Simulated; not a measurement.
**ScAl: one atom moved over a plane**

This session takes ScAl and sets out to map the energy of atom 3 (Al) over a plane.

Method: DFT PBEsol, scalar-relativistic, plane waves, PAW.

2 further runs of the same task are left out: 2 set aside as unsound or not needed. Runs told in other sessions of the task aren't counted.

**1. The system as given**

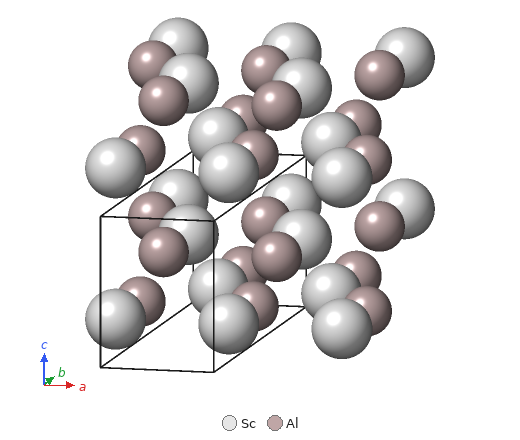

Start, viewed slightly off an axis; scandium white, aluminium light grey. 2×1×2 cells are drawn. The cell drawn here is the conventional one.

As a file:

```cif
data_structure
_symmetry_space_group_name_H-M 'P 1'
_symmetry_Int_Tables_number 1
_cell_length_a 5.7491
_cell_length_b 5.7491
_cell_length_c 4.3368
_cell_angle_alpha 90.000
_cell_angle_beta 90.000
_cell_angle_gamma 146.740
_cell_volume 78.61
loop_
_atom_site_label
_atom_site_type_symbol
_atom_site_fract_x
_atom_site_fract_y
_atom_site_fract_z
_atom_site_occupancy
Sc1 Sc 0.83726 0.16274 0.25000 1
Sc2 Sc 0.16274 0.83726 0.75000 1
Al1 Al 0.56960 0.43040 0.25000 1
Al2 Al 0.43040 0.56960 0.75000 1
```

It goes back to an entry of the Materials Project, which need not be the stable form.

It is the result of an earlier relaxation at this level (volume 19.65 Å³/atom; gap on the mesh: none (metal)).

**2. Zero of the scan**

File input.yaml:

```yaml
crystal:
  lattice:
    - [1.645357315, -5.5086346001, 0.0]
    - [1.645357315, 5.5086346001, 0.0]
    - [0.0, 0.0, 4.3368114787]
  atoms:
    - { symbol: Sc, position: [0.8372590795, 0.1627409205, 0.25] }
    - { symbol: Sc, position: [0.1627409205, 0.8372590795, 0.75] }
    - { symbol: Al, position: [0.5696044069, 0.4303955931, 0.25] }
    - { symbol: Al, position: [0.4303955931, 0.5696044069, 0.75] }
basis:
  ecutwfc: 420
kpoints:
  mp_grid: { grid: [16, 16, 12] }
hamiltonian:
  xc: pbesol
scf:
  occupations: { method: gaussian, width: 0.15 }
output:
  forces: true
  stress: true
  eigenvalues: true
  write_density: true
  write_potential: true
  elf: true
  volumetric_format: npy
```

Started as:

```console
$ dft run input.yaml --threads 2 --pin off --max-ram 5120MiB --backend cpu --events-out ev --progress --plain --runs-dir out
```

Output, cut to the lines that bear on the results:

```text
Warning: RAYON_NUM_THREADS=2 ignored (pool sized by the plan → 2); use --threads N
[...]
Pseudopotentials: kind: paw
Pseudopotential: Sc, paw, valence charge 11, recommended cutoff 420 eV (normal), Sc.paw
Pseudopotential: Al, paw, valence charge 3, recommended cutoff 420 eV (normal), Al.paw
Functional definition: PBEsol
[...]
Crystal: 4 atoms, lattice volume = 78.615 Å³
Basis set: ecut = 420 eV, 1533 PW (Γ), exchange–correlation on 80×80×60 points (8 copies of the dense FFT grid, shifted against one another)
Bands: 18, of which v1, the nominal top of the filled ones, is band 14 counted from 1 (13 counted from 0)
Symmetry: 8 space group operations
Space group: Cmcm (ITA 63), of the structure as read, at distance tolerance 4.3e-5 Å
k-points: 511 of 3072
[...]
SCF iter   1: F=—  HF=-5273.506709 eV  |F-HF|=—  |Δ(HF+E_count)|=         —  Δρ=3.22e-3  dr2=9.63e-3  ethr=1.77e-3  ⟨swp⟩=5.4  Hψ=45561  notcnv=0
[...]
SCF iter   6: F=-5273.503328 eV  HF=-5273.503328 eV  |F-HF|=2.35e-9  |Δ(HF+E_count)|=   3.75e-8  Δρ=2.82e-6  dr2=4.03e-9  ethr=3.57e-10  ⟨swp⟩=7.1  Hψ=47396  notcnv=0
[...]
SCF converged after 6 iterations
Free energy (F): -5273.503328 eV
[...]
E sigma→0 (E₀):  -5273.475267 eV
Entropy (-TS):   -0.056123 eV (-14.031 meV/atom)
Fermi energy:    8.858483 eV
[...]
--- Forces (eV/Å), atoms counted from 1 ---
  atom   1  Sc     0.00000000    -0.01153433     0.00000000
  atom   2  Sc    -0.00000000     0.01153433     0.00000000
  atom   3  Al     0.00000000     0.00893002     0.00000000
  atom   4  Al    -0.00000000    -0.00893002     0.00000000
[...]
--- Stress (GPa, compression-positive) ---
        0.042808       0.000000      -0.000000
        0.000000       0.036003       0.000000
       -0.000000       0.000000      -0.075133
  P = ⅓ Tr σ = 0.0012 GPa (0.012 kbar)
--- Band table (eV; the first three rows and the last of 511) ---
  k-point 0: bands = ["-40.1772", "-40.1445", "-18.9949", "-18.9847", "-18.8788", "-18.8619", "-18.7804", "-18.7231", "0.5720", "4.7066", "6.3956", "7.4494", "7.7994", "9.5514", "9.8857", "10.4953", "10.8293", "10.9429"]
[...]
```

It took 11 s on 2 threads of Intel Xeon 6975P-C (Granite Rapids), shared host; peak memory 0.84 GiB.

Axes a, b and c in the maps are those of this run's conventional cell (a, b, c = 3.291, 11.017, 4.337 Å).

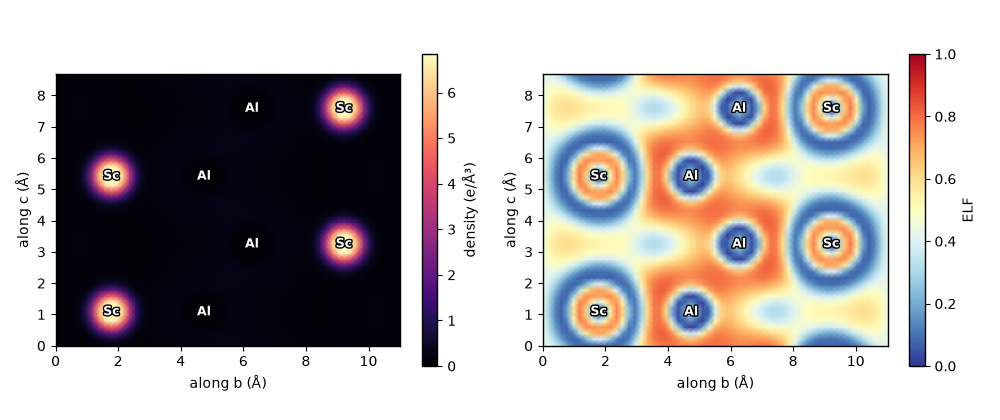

Density (left) and ELF (right) in a lattice plane of the grid's cell (edges 11.02 and 4.34 Å, at 0.000 of the third edge), which holds Sc and Al. Only atoms in the plane are labelled. Both are smooth fields of the valence electrons: close to the nuclei they are not physical.

The highest ELF values outside the cores: 0.82 beside Al, off the lines to its neighbours, 1.2 Å from Al; 0.80 on the Al–Al line, 1.3 Å from Al.

Reference values: F = -5273.5033 eV; pressure 0.00 GPa; largest force 0.012 eV/Å; gap on the mesh none (metal).

**3. Next: one atom moved over a plane**

Atom 3 (Al) is moved by p along (0.707, 0.707, 0.000) and q along (0.000, 0.000, 1.000) (Å), all else fixed; its images in the other cells move with it. Points alike by symmetry are run once.

**4. At p = -0.200, q = -0.200**

Edit input.yaml of step 2 so:

```diff
@@ -8,3 +8,3 @@
     - { symbol: Sc, position: [0.1627409205, 0.8372590795, 0.75] }
-    - { symbol: Al, position: [0.5696044069, 0.4303955931, 0.25] }
+    - { symbol: Al, position: [0.539464862, 0.3745833785, 0.2038831695] }
     - { symbol: Al, position: [0.4303955931, 0.5696044069, 0.75] }
@@ -22,5 +22 @@
   eigenvalues: true
-  write_density: true
-  write_potential: true
-  elf: true
-  volumetric_format: npy
```

Started as:

```console
$ dft run input.yaml --threads 2 --pin off --max-ram 5120MiB --backend cpu --events-out ev --progress --plain --runs-dir out
```

Output, cut to the lines that bear on the results:

```text
Warning: RAYON_NUM_THREADS=2 ignored (pool sized by the plan → 2); use --threads N
[...]
[... 4 set-up lines as earlier in the session ...]
[...]
Crystal: 4 atoms, lattice volume = 78.615 Å³
Basis set: ecut = 420 eV, 1533 PW (Γ), exchange–correlation on 80×80×60 points (8 copies of the dense FFT grid, shifted against one another)
Bands: 18, of which v1, the nominal top of the filled ones, is band 14 counted from 1 (13 counted from 0)
Symmetry: 1 space group operations
Space group: P1 (ITA 1), of the structure as read, at distance tolerance 4.3e-5 Å
k-points: 1540 of 3072 (time reversal used)
[...]
SCF converged after 6 iterations
Free energy (F): -5273.241747 eV
[...]
E sigma→0 (E₀):  -5273.215181 eV
Entropy (-TS):   -0.053131 eV (-13.283 meV/atom)
Fermi energy:    8.829155 eV
[...]
--- Forces (eV/Å), atoms counted from 1 ---
  atom   1  Sc    -0.01743297    -0.46776027    -0.13792917
  atom   2  Sc    -0.49765879    -0.31268487    -1.04569759
  atom   3  Al     0.56943298     0.90281594     1.62175444
  atom   4  Al    -0.05434174    -0.12236996    -0.43813210
[...]
--- Stress (GPa, compression-positive) ---
        1.209623       0.283972       0.780928
        0.283972       0.638281       0.359536
        0.780928       0.359536       1.990784
  P = ⅓ Tr σ = 1.2796 GPa (12.796 kbar)
--- Band table (eV; the first three rows and the last of 1540) ---
  k-point 0: bands = ["-40.2000", "-40.0861", "-19.0023", "-18.9890", "-18.8502", "-18.8366", "-18.7965", "-18.6771", "0.6369", "4.5910", "6.3198", "7.6243", "7.8798", "9.5244", "9.8046", "10.4219", "10.8438", "11.0817"]
[...]
```

Run time: 42 s. Hardware: 2 threads of Intel Xeon 6975P-C (Granite Rapids), shared host; peak memory 2 GiB.

**5. p = -0.200, q = 0.000**

Edit input.yaml of step 4 so:

```diff
@@ -8,3 +8,3 @@
     - { symbol: Sc, position: [0.1627409205, 0.8372590795, 0.75] }
-    - { symbol: Al, position: [0.539464862, 0.3745833785, 0.2038831695] }
+    - { symbol: Al, position: [0.539464862, 0.3745833785, 0.25] }
     - { symbol: Al, position: [0.4303955931, 0.5696044069, 0.75] }
```

Started as:

```console
$ dft run input.yaml --threads 2 --pin off --max-ram 5120MiB --backend cpu --events-out ev --progress --plain --runs-dir out
```

Output, cut to the lines that bear on the results:

```text
Warning: RAYON_NUM_THREADS=2 ignored (pool sized by the plan → 2); use --threads N
[...]
[... 4 set-up lines as earlier in the session ...]
[...]
Crystal: 4 atoms, lattice volume = 78.615 Å³
Basis set: ecut = 420 eV, 1533 PW (Γ), exchange–correlation on 80×80×60 points (8 copies of the dense FFT grid, shifted against one another)
Bands: 18, of which v1, the nominal top of the filled ones, is band 14 counted from 1 (13 counted from 0)
Symmetry: 2 space group operations
Space group: Pm (ITA 6), of the structure as read, at distance tolerance 4.3e-5 Å
k-points: 910 of 3072 (time reversal used)
[...]
SCF converged after 6 iterations
Free energy (F): -5273.401961 eV
[...]
E sigma→0 (E₀):  -5273.374667 eV
Entropy (-TS):   -0.054589 eV (-13.647 meV/atom)
Fermi energy:    8.831771 eV
[...]
--- Forces (eV/Å), atoms counted from 1 ---
  atom   1  Sc    -0.01690205    -0.45539351     0.00000000
  atom   2  Sc    -0.43974013    -0.19929807     0.00000000
  atom   3  Al     0.52480020     0.91685683     0.00000000
  atom   4  Al    -0.06815731    -0.26216182     0.00000000
[...]
--- Stress (GPa, compression-positive) ---
        0.675844       0.121066       0.000000
        0.121067       0.168895       0.000000
        0.000000       0.000000       0.652576
  P = ⅓ Tr σ = 0.4991 GPa (4.991 kbar)
--- Band table (eV; the first three rows and the last of 910) ---
  k-point 0: bands = ["-40.1816", "-40.1017", "-18.9877", "-18.9802", "-18.8554", "-18.8422", "-18.7802", "-18.6854", "0.6469", "4.5814", "6.3611", "7.6279", "7.8639", "9.5610", "9.7873", "10.4446", "10.9121", "11.0554"]
[...]
```

Run time: 24 s. Hardware: 2 threads of Intel Xeon 6975P-C (Granite Rapids), shared host; peak memory 1.3 GiB.

**6. Point p = 0.000, q = -0.200**

Edit input.yaml of step 5 so:

```diff
@@ -8,3 +8,3 @@
     - { symbol: Sc, position: [0.1627409205, 0.8372590795, 0.75] }
-    - { symbol: Al, position: [0.539464862, 0.3745833785, 0.25] }
+    - { symbol: Al, position: [0.5696044069, 0.4303955931, 0.2038831695] }
     - { symbol: Al, position: [0.4303955931, 0.5696044069, 0.75] }
@@ -22 +22,5 @@
   eigenvalues: true
+  write_density: true
+  write_potential: true
+  elf: true
+  volumetric_format: npy
```

Started as:

```console
$ dft run input.yaml --threads 2 --pin off --max-ram 5120MiB --backend cpu --events-out ev --progress --plain --runs-dir out
```

Output, cut to the lines that bear on the results:

```text
Warning: RAYON_NUM_THREADS=2 ignored (pool sized by the plan → 2); use --threads N
[...]
[... 4 set-up lines as earlier in the session ...]
[...]
Crystal: 4 atoms, lattice volume = 78.615 Å³
Basis set: ecut = 420 eV, 1533 PW (Γ), exchange–correlation on 80×80×60 points (8 copies of the dense FFT grid, shifted against one another)
Bands: 18, of which v1, the nominal top of the filled ones, is band 14 counted from 1 (13 counted from 0)
[... 1 set-up line as earlier in the session ...]
Space group: Cm (ITA 8), of the structure as read, at distance tolerance 4.3e-5 Å
k-points: 826 of 3072 (time reversal used)
[...]
SCF converged after 6 iterations
Free energy (F): -5273.339864 eV
[...]
E sigma→0 (E₀):  -5273.312699 eV
Entropy (-TS):   -0.054331 eV (-13.583 meV/atom)
Fermi energy:    8.856070 eV
[...]
--- Forces (eV/Å), atoms counted from 1 ---
  atom   1  Sc     0.00000000    -0.04294709    -0.14938504
  atom   2  Sc    -0.00000000    -0.08558752    -0.80573454
  atom   3  Al     0.00000000    -0.06228364     1.65807443
  atom   4  Al     0.00000000     0.19081828    -0.70295771
[...]
--- Stress (GPa, compression-positive) ---
        0.389157       0.000000      -0.000000
        0.000000       0.674272      -0.476164
       -0.000000      -0.476164       1.404357
  P = ⅓ Tr σ = 0.8226 GPa (8.226 kbar)
--- Band table (eV; the first three rows and the last of 826) ---
  k-point 0: bands = ["-40.1860", "-40.1390", "-19.0022", "-18.9875", "-18.8792", "-18.8637", "-18.7873", "-18.7235", "0.5588", "4.7147", "6.3497", "7.4766", "7.8005", "9.5237", "9.8903", "10.4608", "10.7768", "10.9834"]
[...]
```

Wall time 30 s (2 threads of Intel Xeon 6975P-C (Granite Rapids), shared host); peak memory 1.2 GiB.

The maps below are laid out on this run's own conventional cell (a, b, c = 11.017, 3.291, 4.337 Å).

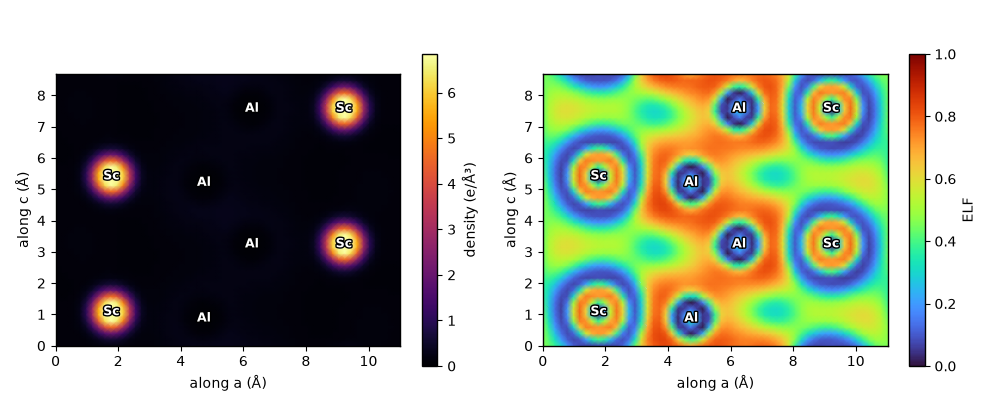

Density (left) and ELF (right) in a lattice plane of the grid's cell (edges 11.02 and 4.34 Å, at 0.000 of the third edge), which holds Sc and Al. Only atoms in the plane are labelled. Both are smooth fields of the valence electrons: close to the nuclei they are not physical.

The highest ELF values outside the cores: 0.84 beside Al, off the lines to its neighbours, 1.2 Å from Al; 0.81 on the Al–Al line, 1.2 Å from Al.

(Part 1 of 2 ends here.)
